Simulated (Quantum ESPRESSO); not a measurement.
# Monolayer GaS: surface electronic structure, part 6 of 9

Aim: the bands that angle-resolved photoemission would see on monolayer GaS, and the vacuum level.

Quantum ESPRESSO 7.5; DFT, PBE, plane waves, ultrasoft GBRV pseudopotentials, scalar-relativistic (the session's first sound run).

So far. Step 2 (The crystal that the slab is cut from: self-consistent …): At this level the gap is 1.58 eV on the k-mesh of the self-consistent run, which can miss the band edges.

## Step 8: Projected DOS and spectra

projwfc.x splits the states by atom and shell, which the spectra need, since each shell has its own cross section.

projwfc.in

```
&projwfc
  prefix = 'pes'
  outdir = './tmp'
  filpdos = 'pes'
  ngauss = 0
  degauss = 0.00882
  DeltaE = 0.05
  Emin = -29.87
  Emax = 12.13
/
```

Started as:

```bash
OMP_NUM_THREADS=1 mpirun -n 8 projwfc.x -in projwfc.in > projwfc.out
```

What it wrote:

```text
[banner, memory and clock lines left out]
Program PROJWFC v.7.5 starts

          URL

     ./tmp/pes.save/

     IMPORTANT: XC functional enforced from input :
     Exchange-correlation= PBE
                           (   1   4   3   4   0   0   0)
     Any further DFT definition will be discarded
     Please, verify this is what you really want

     negative rho (up, down):  3.275E-04 0.000E+00

     Gaussian broadening (read from input): ngauss,degauss=   0    0.008820

     Calling projwave ....
     one sub-group per band group will be used

     linear algebra parallelized on   4 procs

  Problem Sizes
  natomwfc =           32
  nx       =           16
  nbnd     =           33
  nkstot   =           19
  npwx     =          827
  nkb      =           72

     Atomic states used for projection
     (read from pseudopotential files):

     state #   1: atom   1 (S  ), wfc  1 (l=0 m= 1)
     state #   2: atom   1 (S  ), wfc  2 (l=1 m= 1)
     state #   3: atom   1 (S  ), wfc  2 (l=1 m= 2)
     state #   4: atom   1 (S  ), wfc  2 (l=1 m= 3)
     state #   5: atom   2 (Ga ), wfc  1 (l=1 m= 1)
     state #   6: atom   2 (Ga ), wfc  1 (l=1 m= 2)
     state #   7: atom   2 (Ga ), wfc  1 (l=1 m= 3)
     state #   8: atom   2 (Ga ), wfc  2 (l=2 m= 1)
     state #   9: atom   2 (Ga ), wfc  2 (l=2 m= 2)
     state #  10: atom   2 (Ga ), wfc  2 (l=2 m= 3)
     state #  11: atom   2 (Ga ), wfc  2 (l=2 m= 4)
     state #  12: atom   2 (Ga ), wfc  2 (l=2 m= 5)
     state #  13: atom   2 (Ga ), wfc  3 (l=0 m= 1)
     state #  14: atom   2 (Ga ), wfc  4 (l=1 m= 1)
     state #  15: atom   2 (Ga ), wfc  4 (l=1 m= 2)
     state #  16: atom   2 (Ga ), wfc  4 (l=1 m= 3)
     state #  17: atom   3 (Ga ), wfc  1 (l=1 m= 1)
     state #  18: atom   3 (Ga ), wfc  1 (l=1 m= 2)
     state #  19: atom   3 (Ga ), wfc  1 (l=1 m= 3)
     state #  20: atom   3 (Ga ), wfc  2 (l=2 m= 1)
     state #  21: atom   3 (Ga ), wfc  2 (l=2 m= 2)
     state #  22: atom   3 (Ga ), wfc  2 (l=2 m= 3)
     state #  23: atom   3 (Ga ), wfc  2 (l=2 m= 4)
     state #  24: atom   3 (Ga ), wfc  2 (l=2 m= 5)
     state #  25: atom   3 (Ga ), wfc  3 (l=0 m= 1)
     state #  26: atom   3 (Ga ), wfc  4 (l=1 m= 1)
     state #  27: atom   3 (Ga ), wfc  4 (l=1 m= 2)
     state #  28: atom   3 (Ga ), wfc  4 (l=1 m= 3)
     state #  29: atom   4 (S  ), wfc  1 (l=0 m= 1)
     state #  30: atom   4 (S  ), wfc  2 (l=1 m= 1)
     state #  31: atom   4 (S  ), wfc  2 (l=1 m= 2)
     state #  32: atom   4 (S  ), wfc  2 (l=1 m= 3)

 k =   0.0000000000  0.0000000000  0.0000000000
==== e(   1) =   -94.89572 eV ====
     psi = 0.250*[#   6]+0.250*[#   7]+0.250*[#  18]+0.250*[#  19]
    |psi|^2 = 1.000
==== e(   2) =   -94.89572 eV ====
     psi = 0.250*[#   6]+0.250*[#   7]+0.250*[#  18]+0.250*[#  19]
    |psi|^2 = 1.000
==== e(   3) =   -94.89442 eV ====
     psi = 0.250*[#   6]+0.250*[#   7]+0.250*[#  18]+0.250*[#  19]
    |psi|^2 = 1.000
==== e(   4) =   -94.89442 eV ====
     psi = 0.250*[#   6]+0.250*[#   7]+0.250*[#  18]+0.250*[#  19]
    |psi|^2 = 1.000
==== e(   5) =   -94.85738 eV ====
     psi = 0.500*[#   5]+0.500*[#  17]
    |psi|^2 = 1.000
==== e(   6) =   -94.84331 eV ====
     psi = 0.500*[#   5]+0.500*[#  17]
    |psi|^2 = 1.000
==== e(   7) =   -15.51875 eV ====
     psi = 0.472*[#   8]+0.472*[#  20]+0.019*[#   1]+0.019*[#  29]+0.004*[#  13]
          +0.004*[#  25]+0.003*[#   2]+0.003*[#  30]+0.002*[#  14]+0.002*[#  26]

    |psi|^2 = 1.000
==== e(   8) =   -15.37964 eV ====
     psi = 0.125*[#  11]+0.125*[#  12]+0.125*[#  23]+0.125*[#  24]+0.123*[#   9]
          +0.123*[#  10]+0.123*[#  21]+0.123*[#  22]+0.002*[#   3]+0.002*[#   4]
          +0.002*[#  31]+0.002*[#  32]
    |psi|^2 = 0.999
==== e(   9) =   -15.37964 eV ====
     psi = 0.125*[#  11]+0.125*[#  12]+0.125*[#  23]+0.125*[#  24]+0.123*[#   9]
          +0.123*[#  10]+0.123*[#  21]+0.123*[#  22]+0.002*[#   3]+0.002*[#   4]
          +0.002*[#  31]+0.002*[#  32]
    |psi|^2 = 0.999
==== e(  10) =   -15.32058 eV ====
     psi = 0.232*[#  11]+0.232*[#  12]+0.232*[#  23]+0.232*[#  24]+0.017*[#   9]
          +0.017*[#  10]+0.017*[#  21]+0.017*[#  22]+0.002*[#   3]+0.002*[#   4]
          +0.002*[#  31]+0.002*[#  32]
    |psi|^2 = 1.000
==== e(  11) =   -15.32058 eV ====
     psi = 0.232*[#  11]+0.232*[#  12]+0.232*[#  23]+0.232*[#  24]+0.017*[#   9]
          +0.017*[#  10]+0.017*[#  21]+0.017*[#  22]+0.002*[#   3]+0.002*[#   4]
          +0.002*[#  31]+0.002*[#  32]
    |psi|^2 = 1.000
==== e(  12) =   -15.29679 eV ====
     psi = 0.126*[#   9]+0.126*[#  10]+0.126*[#  21]+0.126*[#  22]+0.123*[#  11]
          +0.123*[#  12]+0.123*[#  23]+0.123*[#  24]
    |psi|^2 = 1.000
==== e(  13) =   -15.29679 eV ====
     psi = 0.126*[#   9]+0.126*[#  10]+0.126*[#  21]+0.126*[#  22]+0.123*[#  11]
          +0.123*[#  12]+0.123*[#  23]+0.123*[#  24]
    |psi|^2 = 1.000
==== e(  14) =   -15.24825 eV ====
     psi = 0.401*[#   8]+0.401*[#  20]+0.062*[#   1]+0.062*[#  29]+0.022*[#  13]
          +0.022*[#  25]+0.010*[#  14]+0.010*[#  26]+0.005*[#   2]+0.005*[#  30]

    |psi|^2 = 1.000
==== e(  15) =   -15.14877 eV ====
     psi = 0.233*[#   9]+0.233*[#  10]+0.233*[#  21]+0.233*[#  22]+0.017*[#  11]
          +0.017*[#  12]+0.017*[#  23]+0.017*[#  24]
    |psi|^2 = 1.000
==== e(  16) =   -15.14877 eV ====
     psi = 0.233*[#   9]+0.233*[#  10]+0.233*[#  21]+0.233*[#  22]+0.017*[#  11]
          +0.017*[#  12]+0.017*[#  23]+0.017*[#  24]
    |psi|^2 = 1.000
[...]
psi = 0.318*[#   1]+0.318*[#  29]+0.140*[#  13]+0.140*[#  25]+0.026*[#   8]
          +0.026*[#  20]+0.010*[#  14]+0.010*[#  26]+0.007*[#   2]+0.007*[#  30]

[...]
psi = 0.271*[#   1]+0.271*[#  29]+0.096*[#   8]+0.096*[#  20]+0.070*[#  14]
          +0.070*[#  26]+0.060*[#  13]+0.060*[#  25]+0.002*[#   2]+0.002*[#  30]

[...]
psi = 0.173*[#  14]+0.173*[#  26]+0.157*[#  13]+0.157*[#  25]+0.112*[#   2]
          +0.112*[#  30]+0.056*[#   1]+0.056*[#  29]
[...]
psi = 0.340*[#   2]+0.340*[#  30]+0.110*[#  13]+0.110*[#  25]+0.042*[#   1]
          +0.042*[#  29]+0.004*[#  14]+0.004*[#  26]+0.003*[#   8]+0.003*[#  20]

[...]
psi = 0.220*[#   3]+0.220*[#   4]+0.220*[#  31]+0.220*[#  32]+0.026*[#  15]
          +0.026*[#  16]+0.026*[#  27]+0.026*[#  28]+0.001*[#  11]+0.001*[#  12]
          +0.001*[#  23]+0.001*[#  24]
[...]
psi = 0.220*[#   3]+0.220*[#   4]+0.220*[#  31]+0.220*[#  32]+0.026*[#  15]
          +0.026*[#  16]+0.026*[#  27]+0.026*[#  28]+0.001*[#  11]+0.001*[#  12]
          +0.001*[#  23]+0.001*[#  24]
[...]
+0.007*[#  30]
[...]
+0.007*[#  30]
[...]
+0.001*[#   3]+0.001*[#   4]+0.001*[#  31]+0.001*[#  32]
[...]
psi = 0.005*[#  14]+0.005*[#  26]+0.001*[#  13]+0.001*[#  25]
[...]
k =   0.0000000000  0.2886751342  0.0000000000
[...]
psi = 0.250*[#   6]+0.250*[#   7]+0.250*[#  18]+0.250*[#  19]
[...]
psi = 0.250*[#   6]+0.250*[#   7]+0.250*[#  18]+0.250*[#  19]
[...]
psi = 0.500*[#   5]+0.500*[#  17]
[...]
psi = 0.500*[#   5]+0.500*[#  17]
[...]
+0.002*[#   1]+0.002*[#  29]+0.001*[#  13]+0.001*[#  25]
[...]
+0.002*[#  13]+0.002*[#  25]+0.001*[#   1]+0.001*[#  29]
[...]
+0.004*[#   1]+0.004*[#  29]+0.002*[#   8]+0.002*[#  20]
[...]
+0.002*[#   3]+0.002*[#   4]+0.002*[#  31]+0.002*[#  32]
[...]
k =   0.0000000000  0.3849001790  0.0000000000
[...]
psi = 0.500*[#   5]+0.500*[#  17]
[...]
psi = 0.500*[#   5]+0.500*[#  17]
[...]
+0.005*[#  14]+0.005*[#  26]+0.003*[#   2]+0.003*[#  30]
[...]
+0.001*[#   4]+0.001*[#  29]+0.001*[#  31]+0.001*[#  32]
[...]
k =   0.0000000000  0.4811252237  0.0000000000
[...]
psi = 0.500*[#   5]+0.500*[#  17]
[...]
psi = 0.500*[#   5]+0.500*[#  17]
[...]
+0.002*[#  31]+0.002*[#  32]+0.002*[#   2]+0.002*[#  30]
[...]
+0.002*[#   8]+0.002*[#  20]+0.002*[#  31]+0.002*[#  32]
[...]
k =   0.0000000000 -0.5773502684  0.0000000000
[...]
psi = 0.500*[#   5]+0.500*[#  17]
[...]
+0.015*[#  27]+0.015*[#  28]+0.002*[#   1]+0.002*[#  29]
[...]
+0.013*[#  15]+0.013*[#  16]+0.013*[#  27]+0.013*[#  28]
[...]
+0.002*[#  15]+0.002*[#  16]+0.002*[#  27]+0.002*[#  28]
[...]
k =   0.0833333333  0.1443375672  0.0000000000
[...]
k =   0.0833333333  0.2405626120  0.0000000000
[...]
k =   0.0833333333  0.3367876567  0.0000000000
[...]
k =   0.0833333333  0.4330127015  0.0000000000
[...]
psi = 0.500*[#   5]+0.500*[#  17]
[...]
psi = 0.500*[#   5]+0.500*[#  17]
[...]
k =   0.0833333333  0.5292377462  0.0000000000
[...]
psi = 0.500*[#   5]+0.500*[#  17]
[...]
psi = 0.500*[#   5]+0.500*[#  17]
[...]
+0.009*[#  22]+0.001*[#  13]+0.001*[#  25]
[...]
+0.044*[#  10]+0.044*[#  21]+0.044*[#  22]
[...]
+0.029*[#  10]+0.029*[#  21]+0.029*[#  22]
[...]
+0.051*[#  12]+0.051*[#  23]+0.051*[#  24]
[...]
k =   0.1666666667  0.2886751345  0.0000000000
[...]
psi = 0.250*[#   6]+0.250*[#   7]+0.250*[#  18]+0.250*[#  19]
[...]
psi = 0.250*[#   6]+0.250*[#   7]+0.250*[#  18]+0.250*[#  19]
[...]
psi = 0.250*[#   6]+0.250*[#   7]+0.250*[#  18]+0.250*[#  19]
[...]
psi = 0.250*[#   6]+0.250*[#   7]+0.250*[#  18]+0.250*[#  19]
[...]
psi = 0.500*[#   5]+0.500*[#  17]
[...]
psi = 0.500*[#   5]+0.500*[#  17]
[...]
+0.001*[#   1]+0.001*[#  29]+0.001*[#  13]+0.001*[#  25]
[...]
+0.001*[#   3]+0.001*[#   4]+0.001*[#  31]+0.001*[#  32]
[...]
+0.111*[#  10]+0.111*[#  21]+0.111*[#  22]
[...]
+0.001*[#   3]+0.001*[#   4]+0.001*[#  31]+0.001*[#  32]
[...]
+0.003*[#   1]+0.003*[#  29]
[...]
+0.001*[#  13]+0.001*[#  25]
[...]
+0.002*[#  30]
[...]
+0.005*[#  28]
[...]
+0.008*[#  28]
[...]
+0.036*[#  27]+0.036*[#  28]+0.002*[#  13]+0.002*[#  25]
[...]
+0.002*[#   1]+0.002*[#  29]
[...]
+0.007*[#  29]+0.001*[#   8]+0.001*[#  20]
[...]
+0.001*[#  10]+0.001*[#  21]+0.001*[#  22]
[...]
+0.002*[#  28]+0.001*[#   8]+0.001*[#  20]
[...]
+0.006*[#  26]
[...]
+0.001*[#  15]+0.001*[#  16]+0.001*[#  27]+0.001*[#  28]
[...]
+0.003*[#  25]
[...]
+0.001*[#  25]
[...]
+0.007*[#  30]
[...]
+0.013*[#  31]+0.013*[#  32]+0.003*[#  13]+0.003*[#  25]
[...]
+0.003*[#  13]+0.003*[#  25]
[...]
k =   0.1666666667  0.3849001792  0.0000000000
[...]
psi = 0.250*[#   6]+0.250*[#   7]+0.250*[#  18]+0.250*[#  19]
[...]
psi = 0.250*[#   6]+0.250*[#   7]+0.250*[#  18]+0.250*[#  19]
[...]
psi = 0.250*[#   6]+0.250*[#   7]+0.250*[#  18]+0.250*[#  19]
[...]
psi = 0.250*[#   6]+0.250*[#   7]+0.250*[#  18]+0.250*[#  19]
[...]
psi = 0.500*[#   5]+0.500*[#  17]
[...]
psi = 0.500*[#   5]+0.500*[#  17]
[...]
+0.001*[#  14]+0.001*[#  26]
[...]
+0.002*[#  26]+0.002*[#  30]
[...]
+0.001*[#  13]+0.001*[#  25]
[...]
+0.001*[#   3]+0.001*[#   4]+0.001*[#  31]+0.001*[#  32]
[...]
|psi|^2 = 1.000
==== e(  12) =   -15.27233 eV ====
     psi = 0.218*[#  11]+0.218*[#  12]+0.218*[#  23]+0.218*[#  24]+0.030*[#   9]
[...]
|psi|^2 = 0.999
==== e(  13) =   -15.26662 eV ====
     psi = 0.208*[#  11]+0.208*[#  12]+0.208*[#  23]+0.208*[#  24]+0.041*[#   9]
[...]
|psi|^2 = 1.000
==== e(  14) =   -15.19951 eV ====
     psi = 0.162*[#   9]+0.162*[#  10]+0.162*[#  21]+0.162*[#  22]+0.084*[#  11]
[...]
+0.002*[#   1]+0.002*[#  29]
    |psi|^2 = 1.000
==== e(  15) =   -15.15907 eV ====
     psi = 0.206*[#   9]+0.206*[#  10]+0.206*[#  21]+0.206*[#  22]+0.043*[#  11]
[...]
|psi|^2 = 1.000
==== e(  16) =   -15.04489 eV ====
     psi = 0.481*[#   8]+0.481*[#  20]+0.004*[#  11]+0.004*[#  12]+0.004*[#  23]
[...]
|psi|^2 = 1.000
==== e(  17) =   -13.32571 eV ====
     psi = 0.312*[#   1]+0.312*[#  29]+0.044*[#  13]+0.044*[#  25]+0.035*[#  15]
          +0.035*[#  16]+0.035*[#  27]+0.035*[#  28]+0.016*[#  11]+0.016*[#  12]
          +0.016*[#  23]+0.016*[#  24]+0.013*[#   9]+0.013*[#  10]+0.013*[#  21]
          +0.013*[#  22]+0.005*[#   3]+0.005*[#   4]+0.005*[#  31]+0.005*[#  32]
          +0.004*[#  14]+0.004*[#  26]+0.002*[#   2]+0.002*[#  30]
    |psi|^2 = 0.999
==== e(  18) =   -13.15592 eV ====
     psi = 0.318*[#   1]+0.318*[#  29]+0.028*[#  15]+0.028*[#  16]+0.028*[#  27]
          +0.028*[#  28]+0.026*[#  13]+0.026*[#  25]+0.022*[#  14]+0.022*[#  26]
          +0.019*[#   9]+0.019*[#  10]+0.019*[#  21]+0.019*[#  22]+0.014*[#  11]
          +0.014*[#  12]+0.014*[#  23]+0.014*[#  24]+0.004*[#   8]+0.004*[#  20]
          +0.004*[#   3]+0.004*[#   4]+0.004*[#  31]+0.004*[#  32]+0.001*[#   2]
          +0.001*[#  30]
    |psi|^2 = 0.999
==== e(  19) =    -7.42272 eV ====
     psi = 0.245*[#  13]+0.245*[#  25]+0.073*[#   3]+0.073*[#   4]+0.073*[#  31]
          +0.073*[#  32]+0.051*[#   1]+0.051*[#  29]+0.020*[#  14]+0.020*[#  26]
          +0.019
```

It took 1 s on 8 MPI ranks of Arm Neoverse V2, shared host.

Numbers from this step:

* gap from the DOS mesh: 2.569 eV
* share of occupied states in no projected shell: 0.0025 of the occupied states in the window

The DOS has structure finer than the step of the table below, so its rows give means over 1 eV, whole bins alone (the curve runs from -16.1 to 6.46 eV). Peaks (eV: height): total -13.9: 43.3, -2.2: 5.58, 5.9: 6.22; S 3p -3.3: 2.81, -2.2: 4.24, -1.7: 4.11, -1.1: 2.08; Ga 4p -3.3: 1.34, 2.9: 1.19, 5.1: 2.40, 5.9: 2.84; S 3s -14.2: 1.46, -11.5: 2.82, -5.8: 0.393; Ga 4s -6.5: 1.22, -5.8: 1.48, -3.3: 0.375, 3.9: 1.65.

Table of DOS by E, zero at the valence-band maximum; means over each step; values in states/eV/cell:

```tsv
E (eV)	total	S 3p	Ga 4p	S 3s	Ga 4s	Ga 3d
-15	0.0539	1.9e-4	7.7e-4	0.00544	1.7e-4	0.0473
-14	19.9	0.0533	0.0822	0.410	0.0376	19.3
-13	0.921	0.0183	0.0922	0.488	0.139	0.183
-12	2.36	0.0412	0.354	1.51	0.158	0.304
-11	0.787	0.00429	0.120	0.546	0.0141	0.102
-10	0	0	0	0	0	0
-9	0	0	0	0	0	0
-8	0	0	0	0	0	0
-7	0.473	0.190	0.0216	0.00906	0.247	0.00164
-6	2.22	0.828	0.310	0.165	0.890	0.00836
-5	0.646	0.342	0.0777	0.0412	0.177	0.00314
-4	0.770	0.441	0.149	0.0537	0.117	0.00379
-3	2.67	1.65	0.792	0.0746	0.131	0.0104
-2	4.11	3.22	0.720	0.0677	0.0626	0.0199
-1	2.15	1.41	0.581	0.0209	0.120	0.0102
0	0.962	0.612	0.245	0.00816	0.0827	0.00318
1	0	0	0	0	0	0
2	0.0264	0.00685	0.0127	0.00259	0.00192	8.9e-5
3	2.15	0.671	0.778	0.108	0.426	0.00521
4	1.81	0.555	0.352	0.0674	0.721	0.00148
5	2.53	0.396	1.34	0.129	0.131	0.00282
```

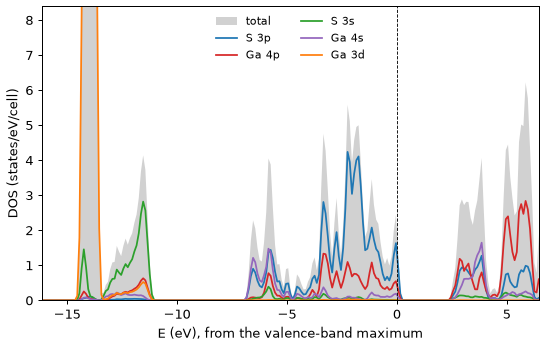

DOS, plotted against E. The peaks of deep states run off the scale.

Simulated valence spectra by photon energy, shown to 13 eV, since a deeper line would dwarf them at some energies; the 100 % can be that line's tail at the edge; this run's widths, added to any smearing of the DOS itself: Gaussian 0.3 eV, Lorentzian 0.05 eV plus 0.03 an eV of depth. Table of intensity by binding energy, zero at the valence-band maximum; values in % of the maximum within 13 eV:

```tsv
binding energy (eV)	21.2 eV	100 eV	150 eV	1486.7 eV	9251.7 eV
0	29.2	12.1	9.21	13.4	13.3
2	98.6	40.8	30.7	38.3	23.8
4	13.4	6.81	5.38	9.22	12.3
6	22.3	13.8	11.0	29.9	65.8
8	0.517	2.76	2.71	2.96	2.21
10	0.157	6.31	6.25	6.82	4.28
12	-	47.7	45.2	72.4	81.8
```

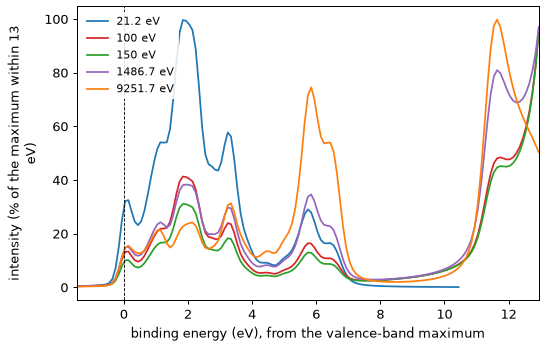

Intensity, plotted against binding energy.

Maxima picked by a test of local sharpness, so broad peaks and shoulders can be missing; peaks within 0.45 eV of a curve's cut are left out. Valence peaks, by row:

```tsv
photon energy (eV)	binding energy (eV)	height (% of the maximum within 13 eV)	main shell	its share (%)
21.2	5.767	29.17	S 3p	87.61
21.2	3.267	58.29	S 3p	86.84
21.2	1.867	100	S 3p	94.19
21.2	1.167	54.35	S 3p	88.62
21.2	0.117	33.23	S 3p	89.74
100	13.97	972.1	Ga 3d	99.57
100	11.72	48.5	Ga 3d	66.52
100	5.767	16.64	S 3p	62.54
100	3.267	24.24	S 3p	85.01
100	1.867	41.46	S 3p	92.48
100	0.117	13.66	S 3p	88.86
150	13.97	985.4	Ga 3d	99.67
150	5.767	13.13	S 3p	58.34
150	3.267	18.54	S 3p	81.8
150	1.867	31.22	S 3p	90.39
150	0.117	10.41	S 3p	85.8
1487	13.97	835.4	Ga 3d	98.48
1487	11.67	81.06	S 3s	60.81
1487	5.817	34.91	Ga 4s	47.37
1487	4.467	8.355	Ga 4s	31.03
1487	3.267	30.19	S 3p	50.75
1487	1.917	38.4	S 3p	73.88
1487	1.117	24.31	S 3p	59.22
1487	0.117	15.46	S 3p	58.38
9252	13.97	137.5	Ga 3d	83.55
9252	11.62	100	S 3s	87.05
9252	6.417	54.24	Ga 4s	87.69
9252	5.817	74.82	Ga 4s	77.33
9252	4.467	13.61	Ga 4s	66.64
9252	3.317	31.74	Ga 4s	43.95
9252	2.117	24.25	S 3p	37.49
9252	1.117	21.63	Ga 4s	45.97
9252	0.117	15.68	Ga 4s	57.38
```

Shapes are the site's partial DOS without matrix elements, which overweights lines from ligand s bands. Intensity against emission energy less the core level's binding energy, zero at the valence-band maximum; read off at these points; 7 of 10 lines; values in % of the unpolarised maximum:

```tsv
emission energy less the core level's binding energy (eV)	S K-beta	S K-beta, E along x	S K-beta, E along y	S K-beta, E along z	S L2,3	Ga K-beta valence	Ga K-beta valence, E along x
-16.0	0.332	0.328	0.328	0.339	1.36	4.75	5.04
-15.0	0.619	0.570	0.570	0.718	4.83	8.42	9.10
-14.0	1.60	1.58	1.58	1.65	23.4	14.2	15.2
-13.0	1.28	1.35	1.35	1.15	32.3	22.3	23.7
-12.0	1.59	1.81	1.81	1.14	77.0	31.9	37.0
-11.0	1.01	1.11	1.11	0.817	27.6	24.3	29.2
-10.0	0.998	1.10	1.10	0.788	3.49	13.3	14.7
-9.0	1.41	1.61	1.61	1.02	1.45	10.3	9.96
-8.0	2.60	3.12	3.12	1.55	0.893	12.1	10.0
-7.0	9.14	12.1	12.1	3.28	1.18	20.0	14.3
-6.0	24.8	30.6	30.6	13.1	11.4	35.6	21.6
-5.7	26.7	33.3	33.3	13.6	11.1	38.4	23.8
-5.0	18.6	23.7	23.7	8.57	3.41	40.6	30.8
-4.0	25.7	28.1	28.1	21.0	3.22	60.2	58.1
-3.0	58.4	55.6	55.6	64.3	4.25	93.5	94.7
-2.0	99.4	84.4	84.4	130	4.49	99.1	101
-1.0	57.7	57.4	57.4	58.3	1.76	83.6	62.7
0.0	28.4	12.5	12.5	60.1	0.703	50.9	27.8
1.0	5.31	3.65	3.65	8.62	0.111	22.6	13.4
```

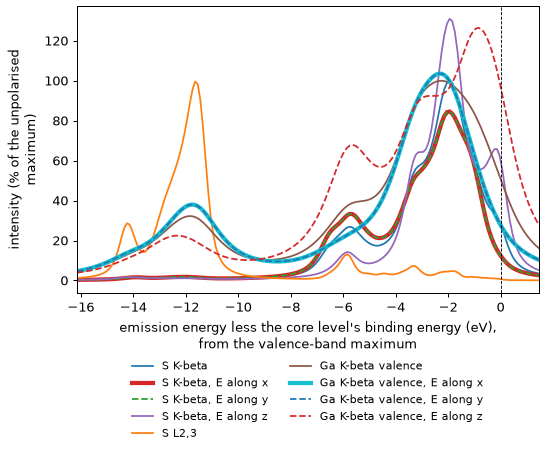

Intensity, plotted against emission energy less the core level's binding energy.

Window up to 6.5 eV. Shell moments, by row:

```tsv
element	shell	occupied states an atom	centre of occupied part (eV)	rms width of occupied part (eV)	centre up to the window's top (eV)	rms width up to the window's top (eV)
S	3s	1.697	-11.23	2.916	-9.599	5.54
S	3p	4.4	-2.743	2.049	-1.318	3.422
Ga	4p	1.773	-4.345	4.031	0.7129	5.421
Ga	3d	9.988	-13.88	0.7188	-13.87	0.8475
Ga	4s	1.089	-6.157	3.311	-2.142	5.603
```

(Continued in part 7 of 9.)

[Logs are printed without paths, hosts, clocks, repeated set-up lines and the standing remarks that a program may print on its own settings, such as how far it seeks lower states.]

[Hosts, paths, dates, database ids (printed as entryN), source tags and the programs' standing remarks are cut or masked in the printed files.]

[Maps of the electrostatic potential energy from the unnamed code leave out the sawtooth potential of an applied field or a dipole correction, so their vacuum need not be flat; work functions include it.]
